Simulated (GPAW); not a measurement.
YB2 (P6/mmm), B K edge of atom 2, with 3 B at 1.91 Å (trigonal planar, site symmetry -6m2). Method: GPAW, LDA, excited-electron core hole (neutral cell), 24-atom cell with 6.6 Å between holes, 6×6×4 k points, dipole transitions, Gaussian full width 0.9 eV up to 4 eV, rising linearly to 3.5 eV at 25 eV.

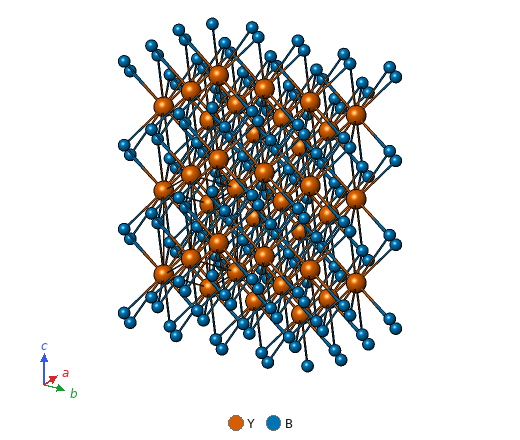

The structure (yttrium orange, boron blue). 2×3×2 cells are drawn. Some periodic images of atoms are drawn too.

```xyz
3
Lattice="3.3042 0.0000 0.0000 -1.6521 2.8615 0.0000 0.0000 0.0000 3.8465" Properties=species:S:1:pos:R:3 pbc="T T T"
Y     0.0000    0.0000    0.0000
B     1.6521    0.9538    1.9232
B     0.0000    1.9077    1.9232
```

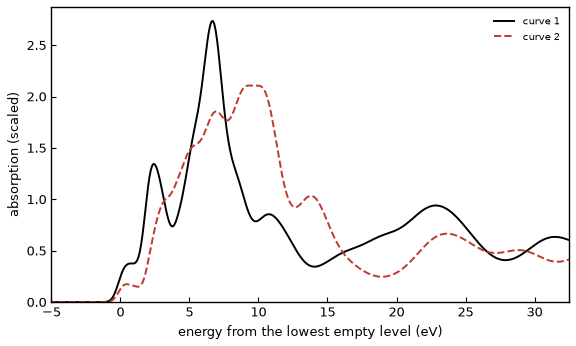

Energy from the lowest empty level; a common scale on which the isotropic spectrum has a mean of 1 over the first 20 eV.

Question: The curves are for the electric vector along different Cartesian axes of the cell as given, averaged over the symmetry-equivalent atoms. Which is which?

Curve 1: along z (c), main maxima 2.4 eV (1.34), 6.7 eV (2.74) and 22.8 eV (0.94). Curve 2: along x (⊥ c) (the other in-plane axis gives the same curve within 3 %), main maxima 6.9 eV (1.85), 9.3 eV (2.11) and 13.8 eV (1.03). A K edge sees empty p states on the absorber. Each direction probes the empty orbitals that point along it. The structure is a published determination, not relaxed.

What the underlying runs cost (GPAW, LDA, YB2, cutoff 430 eV), all on 4 MPI ranks of Arm Neoverse V2, shared host:

| run | atoms | k-mesh | spectrum's k-mesh | empty bands | core hole | wall time |
| --- | --- | --- | --- | --- | --- | --- |
| SCF | 3 | 9×9×7 | – | – | – | 4 s |
| core-level spectrum | 24 | 5×5×3 | 6×6×4 | 216 | XCH | 22 min |

[Banner, clock and machine lines of the logs are left out without a mark of their own.]

[Logs are printed without paths, hosts, clocks, repeated set-up lines and the standing remarks that a program may print on its own settings, such as how far it seeks lower states.]

[Hosts, paths, dates, database ids (printed as entryN), source tags and the programs' standing remarks are cut or masked in the printed files.]

[Lists of maxima count a maximum above −3 eV only where it reaches 4 % of the highest in the window and stands out from its surroundings by 2 % of it (1.5 % where it reaches 55 %); shoulders and weaker maxima are passed over, and of the rest the first, up to two pre-edge ones and the few strongest are named.]
